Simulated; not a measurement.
# Debugging a many-body input for HfSiO4 (Hafnon)

What is wrong with this input for HfSiO4 (Hafnon)?

Main program and level: unnamed code; G0W0 on PBE, plane waves, PAW; PAW set soft_1.

## (1) The starting structure

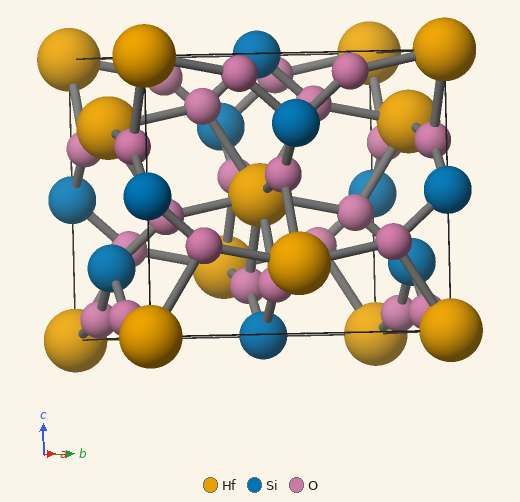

The cell as given, slightly off an axis (hafnium orange, silicon blue, oxygen pink). This picture shows the conventional cell, with its axes. Some periodic images of atoms are drawn too.

The cell and positions come from the Crystallography Open Database and are kept as given unless a step says otherwise. Spin-orbit coupling is left out unless a step names it.

## (2) First try

Input file input.yaml:

```yaml
crystal:
  lattice:
    - [-3.28625, 3.28625, 2.9816]
    - [3.28625, -3.28625, 2.9816]
    - [3.28625, 3.28625, -2.9816]
  atoms:
    - { symbol: Hf, position: [0.75, 0.25, 0.5] }
    - { symbol: Hf, position: [0.0, 0.0, 0.0] }
    - { symbol: Si, position: [0.25, 0.75, 0.5] }
    - { symbol: Si, position: [0.5, 0.5, 0.0] }
    - { symbol: O, position: [0.1353, 0.3198, 0.8155] }
    - { symbol: O, position: [0.0698, 0.7543, 0.6845] }
    - { symbol: O, position: [0.5043, 0.3198, 0.1845] }
    - { symbol: O, position: [0.0698, 0.3853, 0.3155] }
    - { symbol: O, position: [0.6147, 0.9302, 0.6845] }
    - { symbol: O, position: [0.6802, 0.8647, 0.1845] }
    - { symbol: O, position: [0.2457, 0.9302, 0.3155] }
    - { symbol: O, position: [0.6802, 0.4957, 0.8155] }
kpoints:
  mp_grid: { grid: [1, 1, 1] }
hamiltonian:
  xc: pbe
  pseudopotentials: { kind: paw, paw: { folder: soft_1 } }
scf:
  occupations: { method: fixed }
gw:
  n_empty_bands: 135
  ecut_chi: 60
  qp_bands: [v4, c4]
  qp_kpoints: band_edges
  screening: { model: contour_deformation }
```

The run is started by

```bash
dft run input.yaml --threads 4 --pin off --max-ram 138240MiB --backend cuda --events-out ev --progress --plain --runs-dir out --devices 1 --max-vram 26GiB
```

Numbers of over 12 decimals in the logs are rounded to 6 here.

What it wrote:

```text
GPUs: using 1 of 1 available (devices: 1).
Engine: dft, x86_64-unknown-linux-gnu
Pseudopotentials: kind: paw
Pseudopotential: Hf, paw, valence charge 26, recommended cutoff 420 eV (normal), soft_1/Hf.paw
Pseudopotential: Si, paw, valence charge 4, recommended cutoff 420 eV (normal), soft_1/Si.paw
Pseudopotential: O, paw, valence charge 6, recommended cutoff 420 eV (normal), soft_1/O.paw
Functional definition: PBE
  parameter kappa = 0.804
  parameter beta = 0.066725
  exchange = pbe_x(kappa = kappa, mu = beta*pi^2/3)
  correlation = pbe_c(beta = beta)
device memory: the entry about to start is reckoned to put 1.3 GiB on a device that reports 56.6 GiB free (of which the cap on the GPU budget leaves the run 26.0 GiB)
GPU FFT provider: cuFFT
GPU libraries: cuBLAS 13.8.2, cuFFT 12.4.0, cuSOLVER 12.3.4
Crystal: 12 atoms, lattice volume = 128.798 Å³
Basis set: ecut = 420 eV, 2513 PW (Γ)
Bands: 66, of which v1, the nominal top of the filled ones, is band 54 counted from 1 (53 counted from 0)
Symmetry: 16 space group operations
Space group: I41/amd (ITA 141), of the structure as read, at distance tolerance 5.1e-5 Å
k-points: 1
Non-local potential: Hf, projectors of the file, l = 0: 3, l = 1: 2, l = 2: 2, l = 3: 3
Non-local potential: Si, projectors of the file, l = 0: 2, l = 1: 2, l = 2: 1
Non-local potential: O, projectors of the file, l = 0: 2, l = 1: 2, l = 2: 1
PAW form: soft (Blöchl's): semilocal exchange-correlation on the pseudo side does not see the compensation charge
PAW one-centre angular grid: Hf, 590 points (default); XC on 64 Gauss nodes
PAW one-centre angular grid: Si, 110 points (default); XC on 64 Gauss nodes
PAW one-centre angular grid: O, 110 points (default); XC on 64 Gauss nodes
Initial density: superposition of atomic densities (chi_scale 0.1, normalization cell, long waves kept (reshape's long-wave potential 0.03 eV rms))
Initial wavefunctions: pseudopotential atomic-orbital guess
GPU buffer pool allocated for 64000 grid points (all kernels)
GPU transforms: local potential and band sums: pruned to the plane-wave sphere, on 40×40×40
Functional: x = pbe(κ = 0.804, μ = 0.219515), c = pbe(β = 0.066725)
SCF iter   1: F=—  HF=-37277.018881 eV  |F-HF|=—  |Δ(HF+E_count)|=         —  Δρ=1.15e-1  dr2=2.22e1  ethr=3.10e-3  ⟨swp⟩=5.0  Hψ=208  notcnv=0  defer=9
preconditioner: auto → Resta (q_TF=auto, 2.649 Å⁻¹)  ε∞=5.0  [insulator: Δε(μ)=3.513 eV  Ē_g=15.706 eV  n_scr=42 (ndim 8)  ℏωp=31.4 eV  f_vac=0.000  ε∞_Penn≈5.0]
SCF iter   2: F=—  HF=-37271.196795 eV  |F-HF|=—  |Δ(HF+E_count)|=    5.82e0  Δρ=5.29e-2  dr2=4.73e0  ethr=3.10e-3  ⟨swp⟩=3.0  Hψ=138  notcnv=0  defer=8
SCF iter   3: F=—  HF=-37269.913695 eV  |F-HF|=—  |Δ(HF+E_count)|=    1.28e0  Δρ=2.03e-2  dr2=5.21e-1  ethr=3.10e-3  ⟨swp⟩=3.0  Hψ=109  notcnv=0  defer=8
SCF iter   4: F=—  HF=-37269.592342 eV  |F-HF|=—  |Δ(HF+E_count)|=   3.21e-1  Δρ=1.07e-2  dr2=1.10e-1  ethr=4.83e-4  ⟨swp⟩=3.0  Hψ=117  notcnv=0  defer=10
SCF iter   5: F=—  HF=-37269.655602 eV  |F-HF|=—  |Δ(HF+E_count)|=   6.33e-2  Δρ=3.39e-3  dr2=9.86e-3  ethr=1.02e-4  ⟨swp⟩=2.0  Hψ=139  notcnv=0  defer=8
SCF iter   6: F=—  HF=-37269.656166 eV  |F-HF|=—  |Δ(HF+E_count)|=   5.64e-4  Δρ=9.39e-4  dr2=1.18e-3  ethr=9.13e-6  ⟨swp⟩=2.0  Hψ=109  notcnv=0  defer=10
SCF iter   7: F=—  HF=-37269.657727 eV  |F-HF|=—  |Δ(HF+E_count)|=   1.56e-3  Δρ=5.20e-4  dr2=2.99e-4  ethr=1.10e-6  ⟨swp⟩=2.0  Hψ=119  notcnv=0  defer=10
SCF iter   8: F=—  HF=-37269.657758 eV  |F-HF|=—  |Δ(HF+E_count)|=   3.14e-5  Δρ=1.03e-4  dr2=1.13e-5  ethr=2.76e-7  ⟨swp⟩=2.0  Hψ=117  notcnv=0  defer=8
SCF iter   9: F=—  HF=-37269.657769 eV  |F-HF|=—  |Δ(HF+E_count)|=   1.03e-5  Δρ=2.33e-5  dr2=7.19e-7  ethr=1.04e-8  ⟨swp⟩=2.0  Hψ=112  notcnv=0  defer=4
SCF iter  10: F=-37269.657769 eV  HF=-37269.657769 eV  |F-HF|=2.37e-8  |Δ(HF+E_count)|=   2.52e-7  Δρ=3.40e-6  dr2=1.72e-8  ethr=9.26e-11  ⟨swp⟩=12.0  Hψ=272  notcnv=0
SCF 1 converged in 10 iterations: F = -37269.657769 eV  dr2 = 1.72e-8
[...]
device memory: the entry about to start is reckoned to put 1.6 GiB on a device that reports 56.3 GiB free (of which the cap on the GPU budget leaves the run 26.0 GiB)
NSCF: frozen V_eff on 1 k-points
[...]
device memory: the entry about to start is reckoned to put 1.4 GiB on a device that reports 56.2 GiB free (of which the cap on the GPU budget leaves the run 26.0 GiB)
NSCF: frozen V_eff on 1 k-points
G₀W₀ screening: q 1/1
G₀W₀ self-energy: k 1/1
device memory: the entry about to start is reckoned to put 1.0 GiB on a device that reports 55.6 GiB free (of which the cap on the GPU budget leaves the run 26.0 GiB)
NSCF: frozen V_eff on 1 k-points
device memory: the entry about to start is reckoned to put 1.0 GiB on a device that reports 55.6 GiB free (of which the cap on the GPU budget leaves the run 26.0 GiB)
NSCF: frozen V_eff on 1 k-points
device memory: the entry about to start is reckoned to put 1.0 GiB on a device that reports 55.6 GiB free (of which the cap on the GPU budget leaves the run 26.0 GiB)
NSCF: frozen V_eff on 1 k-points
device memory: the entry about to start is reckoned to put 1.0 GiB on a device that reports 55.6 GiB free (of which the cap on the GPU budget leaves the run 26.0 GiB)
NSCF: frozen V_eff on 1 k-points
device memory: the entry about to start is reckoned to put 1.0 GiB on a device that reports 55.5 GiB free (of which the cap on the GPU budget leaves the run 26.0 GiB)
NSCF: frozen V_eff on 1 k-points
SCF converged after 10 iterations
Free energy (F): -37269.657769 eV
Harris-Foulkes:  -37269.657769 eV  (|F-HF|=2.37e-8)
Internal energy: -37269.657769 eV  (E = F + TS)
E sigma→0 (E₀):  -37269.657769 eV
Fermi energy:    9.698467 eV
--- Per-component energies (eV) ---
  E_band       = -265.824159
  E_kinetic    = 2272.225898
  E_local      = -18435.711644  (includes V_loc(G=0)·N_el)
  E_nonlocal   = 596.888258
  E_hartree    = 8563.215180
  E_xc         = -1221.746030
  E_vxc        = -1340.332112  (∫ρ·V_xc dr)
  E_paw        = -17733.124415  (= ΣΔE_a)
  E_vpaw       = -485.327062  (= ΣTr[D̂ρ^β])
  E_aug_tail   = 0.006633  (compensation charges beyond the density's cutoff)
  E_ewald      = -11311.411650
  E_smearing   = -0.000000  (= −TS)
  E_closure    = 0.000000  (closes the sum)
  Σ components = -37269.657769   (vs F -37269.657769, Δ=0.00e0)
--- Band table (eV) ---
  k-point 0: bands = [... 50 lower, 9.1161, 9.1161, 9.1411, 9.6985, 15.1861, 15.5169, 15.6745, 15.6745, ... 8 higher]
--- G₀W₀: contour deformation, 5 samples at zero and on the imaginary axis and 0 off it, 1 q-point, 135 empty bands' worth ---
  eigenvalues of the whole cell's RPA ε∞ on this k-mesh (on a slab, of 1 + 4πα/V) = 4.6971, 4.6971, 5.3329; static W/v taken at q = 0 is 0.203940
  gw.qp_kpoints: band_edges: 1 of 1 stored k-point solved, in 1 pass; an edge of the gap read off the rows below is read off those points alone
    ik  band        ε_KS         Σx   Σc(E_QP)       V_xc       Z   E_QP_lin       E_QP  E_QP is
     0    51      9.1161   -27.5842     5.5907   -21.4590  0.7757     8.5783     8.5815  root
     0    52      9.1161   -27.5842     5.5907   -21.4590  0.7757     8.5783     8.5815  root
     0    53      9.1411   -26.9423     5.7957   -20.4824  0.7683     8.4713     8.4769  root
     0    54      9.6985   -27.2992     5.7764   -20.9236  0.7708     9.0950     9.0992  root
     0    55     15.1861   -11.5543    -5.2118   -18.1818  0.8074    16.6239    16.6018  root
     0    56     15.5169   -11.9511    -4.8599   -18.2178  0.8064    16.9446    16.9235  root
     0    57     15.6745   -12.2079    -5.1064   -18.7590  0.8097    17.1413    17.1190  root
     0    58     15.6745   -12.2079    -5.1064   -18.7590  0.8097    17.1413    17.1190  root
```

The job ended after 9.1 s (1 × NVIDIA H100 80GB HBM3 (shared by 3 runs) with 4 threads of AMD EPYC 7R13 (Zen 3), shared host; peak memory 0.99 GiB).

**Diagnosis.**

The run ended normally, though the input holds a fault or crude settings.

The fault: one k-point. One point can't sample the density or the screening of a small cell, and the band edges may lie elsewhere in the zone.

It printed a gap of 7.50 eV, which is an artefact of the settings.

## (3) A better input

Now the one-shot GW correction: screening in the RPA, then the self-energy of the levels asked for. This step takes PAW set soft_1 files.

input.yaml, as its differences from that of step 2:

```diff
@@ -19,3 +19,3 @@
 kpoints:
-  mp_grid: { grid: [1, 1, 1] }
+  mp_grid: { grid: [4, 4, 4] }
 hamiltonian:
@@ -26,4 +26,4 @@
 gw:
-  n_empty_bands: 135
-  ecut_chi: 60
+  n_empty_bands: 116
+  ecut_chi: 54
   qp_bands: [v4, c4]
```

What it wrote:

```text
GPUs: using 1 of 1 available (devices: 1).
[...]
GPU FFT provider: cuFFT
GPU libraries: cuBLAS 13.8.2, cuFFT 12.4.0, cuSOLVER 12.3.4
Crystal: 12 atoms, lattice volume = 128.798 Å³
Basis set: ecut = 420 eV, 2513 PW (Γ)
Bands: 66, of which v1, the nominal top of the filled ones, is band 54 counted from 1 (53 counted from 0)
Symmetry: 16 space group operations
[...]
k-points: 13 of 64
[...]
GPU buffer pool allocated for 64000 grid points (all kernels)
[...]
SCF iter   1: F=—  HF=-37280.946679 eV  |F-HF|=—  |Δ(HF+E_count)|=         —  Δρ=1.11e-1  dr2=2.33e1  ethr=3.10e-3  ⟨swp⟩=5.0  Hψ=3021  notcnv=0  defer=119
[...]
SCF iter  10: F=-37273.374948 eV  HF=-37273.374948 eV  |F-HF|=8.11e-9  |Δ(HF+E_count)|=   5.87e-8  Δρ=3.50e-6  dr2=1.76e-8  ethr=9.26e-11  ⟨swp⟩=10.5  Hψ=4191  notcnv=0
SCF 1 converged in 10 iterations: F = -37273.374948 eV  dr2 = 1.76e-8
[...]
0    51      8.8815   -26.9861     4.8695   -21.5041  0.7929     8.2653     8.2690  root
     0    52      8.8815   -26.9861     4.8695   -21.5041  0.7929     8.2653     8.2690  root
     0    53      8.8968   -26.3592     5.0817   -20.5255  0.7842     8.1386     8.1449  root
     0    54      9.4424   -26.6162     5.0202   -20.9482  0.7875     8.7903     8.7946  root
     0    55     15.2888   -11.9095    -4.5943   -18.1549  0.8201    16.9685    16.9400  root
     0    56     15.5598   -12.2088    -4.3081   -18.1749  0.8187    17.2458    17.2177  root
     0    57     15.7007    -9.2791    -3.9790   -14.3323  0.8451    16.7827    16.7749  root
     0    58     15.7424   -12.6111    -4.3951   -18.6868  0.8266    17.4494    17.4229  root
[...]
11    55     15.3171   -11.9958    -4.2409   -17.8378  0.8224    16.9428    16.9182  root
    11    56     15.3171   -11.9958    -4.2409   -17.8378  0.8224    16.9428    16.9182  root
    11    57     16.1319   -12.3724    -4.4800   -18.5535  0.8247    17.8614    17.8330  root
    11    58     16.1319   -12.3724    -4.4800   -18.5535  0.8247    17.8614    17.8330  root
[key lines of the parts left out:]
SCF converged after 10 iterations
Free energy (F): -37273.374948 eV
Fermi energy:    9.442400 eV
```

The job ended after 14 s (1 × NVIDIA H100 80GB HBM3 (shared by 3 runs) with 4 threads; peak memory 1.2 GiB; 22 s of CPU time).

Numbers from this step:

| Quantity | Value |
| --- | --- |
| bands summed | 170 |
| RPA ε∞ on this mesh (eigenvalues) | 3.746, 3.746, 3.967 |
| plane waves in the screening matrix | 119 |
| q-points in the mesh | 64 |
| G0W0 gap on the mesh | 7.614 eV |
| k of the valence top | 0, 0, 0 |
| k of the conduction bottom | 0, 0, -0.5 |
| starting gap on the mesh | 5.472 eV |
| Z at the valence top | 0.7875 |
| Z at the conduction bottom | 0.8290 |
| least direct G0W0 gap on the computed points | 7.980 eV |

The gap on the mesh goes from 5.47 eV to 7.61 eV, a correction of +2.14 eV. Between the two edge states, bare exchange in place of the xc potential would open the gap by 11.43 eV, and correlation takes back 9.29 eV.

## (4) Outcome

* first try: converged after 9.1 s
* better run: G0W0 gap on the mesh 7.61 eV (4×4×4 mesh, 116 empty bands, screening to 54 eV, PAW set soft_1 files)

**Reading.** The second run differs in: mesh, empty bands and screening cutoff (eV). Bands and cutoff are finite, so the gap is not at the basis limit. The miss can reach some tenths of an eV and take either sign; the mesh is an error of its own. The many-body steps are scalar-relativistic: spin-orbit coupling is not in them.

[Paths, hosts, dates, memory and timing lines, banners, echoed tables and standing remarks are left out of the program output.]

[Logs are printed without paths, hosts, clocks, repeated set-up lines and the standing remarks that a program may print on its own settings, such as how far it seeks lower states.]

[Runs of the session that timed out or met a known fault of the program may be left out.]

[Cells called generated may have been cut or substituted from an entry of the Crystallography Open Database or the Materials Project.]

[Hosts, paths, dates, database ids (printed as entryN), source tags and the programs' standing remarks are cut or masked in the printed files.]
